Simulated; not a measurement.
Single-point calculation, with input and output: C2H2OSe

- system: C2H2OSe
- method: RKS B3LYP-D4/def2-TZVPP

The geometry is a minimum found at another level. The geometry comes from this level: PBE0-D4/def2-TZVP.

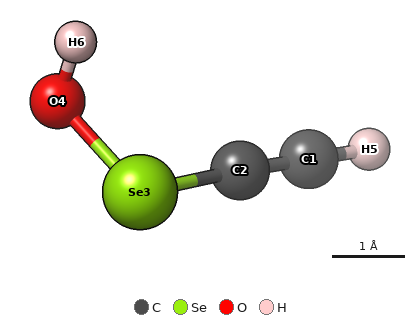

*The structure as given in the input (ball-and-stick view, seen at a tilt; atoms are numbered from 1 in the order of the input).*

Bond lengths as drawn: C–C 1.21 Å, C–H 1.07 Å, C–Se 1.82 Å, H–O 0.96 Å and O–Se 1.80 Å.

Input file
```yaml
crystal:
  periodic: [false, false, false]
  atoms:
    - {symbol: C, position_ang: [1.700989, -0.339713, 0.360539]}
    - {symbol: C, position_ang: [0.504602, -0.483361, 0.300269]}
    - {symbol: Se, position_ang: [-1.291785, -0.764317, 0.275415]}
    - {symbol: O, position_ang: [-1.795681, 0.484783, -0.911714]}
    - {symbol: H, position_ang: [2.757491, -0.212799, 0.405341]}
    - {symbol: H, position_ang: [-1.875615, 1.315397, -0.429849]}
basis:
  gaussian: {orbitals: def2-TZVPP}
hamiltonian: {xc: {name: B3LYP}, dispersion: d4}
```

Machine: 2 threads of Intel Xeon, 15 GiB of memory available, shared host.

Launched with:
```bash
dft run in.yaml --threads 2 --pin off --events-out ev --progress --plain --max-ram 4352MiB
```

What the program printed
```
Functional definition: B3LYP
  name "B3LYP"
  cite "Stephens, Devlin, Chabalowski & Frisch, J. Phys. Chem. 98, 11623 (1994) doi:10.1021/j100096a001"
  cite "Becke, Phys. Rev. A 38, 3098 (1988) doi:10.1103/PhysRevA.38.3098"
  cite "Lee, Yang & Parr, Phys. Rev. B 37, 785 (1988) doi:10.1103/PhysRevB.37.785"
  cite "Vosko, Wilk & Nusair, Can. J. Phys. 58, 1200 (1980) doi:10.1139/p80-159"
  parameter a0 = 0.2
  parameter ax = 0.72
  parameter ac = 0.81
  exchange = (1 - a0 - ax)*slater_x + ax*b88_x + a0*exact_x
  correlation = (1 - ac)*vwn_rpa_c + ac*lyp_c
1038 factors; their error is unknown
mean field evaluation 1: about -69490.6602 eV, gradient 7.7e1 eV
mean field evaluation 2: about -69458.9613 eV, gradient 1.4e2 eV
mean field evaluation 4: about -69501.9376 eV, gradient 2.0e1 eV
mean field evaluation 8: about -69502.8442 eV, gradient 1.4e-1 eV
mean field evaluation 16: about -69503.1754 eV, gradient 1.2e-4 eV
mean field -69503.17541387 eV, -2554.1945855152 hartree, gradient 3.5e-5 eV, S^2 0.000000; 0 other end points of the search recorded, 0 dependent functions left out
reference -69503.17564191 eV, -2554.1945938955 hartree; 28, 28 occupied and 141, 141 virtual orbitals, 1038 factors
Total energy: -69503.36864431 eV, -2554.2016866032 hartree
```

Summary

| quantity | value |
| --- | --- |
| outcome | converged |
| total energy | −69503.3686 eV |
| mean-field energy | −69503.1756 eV |
| dispersion energy | −0.1930 eV |
| SCF solution under orbital rotations | stable |
| wall time | 1.8 s (CPU time 3.2 s) |
| peak memory | 0.35 GiB |
